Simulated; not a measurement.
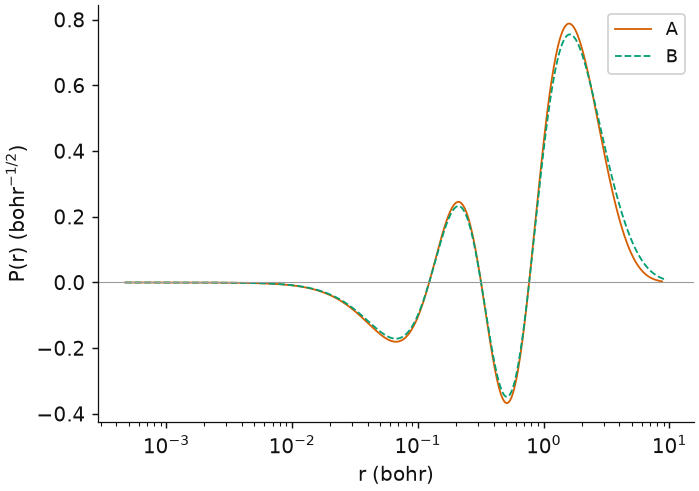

Two charge states of bohrium were computed: Bh in [Rn] 5f14 6d5 7s2 (6d3/2: 4, 6d5/2: 1); Bh⁺ in [Rn] 5f14 6d4 7s2 (6d3/2: 4). All numbers are computed, not measured: Dirac Kohn-Sham, BLYP, spin-unpolarised, spherical densities, finite nucleus (the in-house radial solver).

The plot shows P(r) = r R(r) of the 6d3/2 orbital in both runs (large components where relativistic).

Which curve belongs to which run?

A is Bh⁺ in [Rn] 5f14 6d4 7s2 (6d3/2: 4) (⟨r⟩ = 2.00 bohr, eigenvalue −13.4 eV); B is Bh in [Rn] 5f14 6d5 7s2 (6d3/2: 4, 6d5/2: 1) (⟨r⟩ = 2.13 bohr, eigenvalue −4.89 eV). Fewer electrons screen less, so the orbital shrinks.

Run times: two timed runs behind this needed 0.16 s of wall time each, on one thread (processor not recorded).
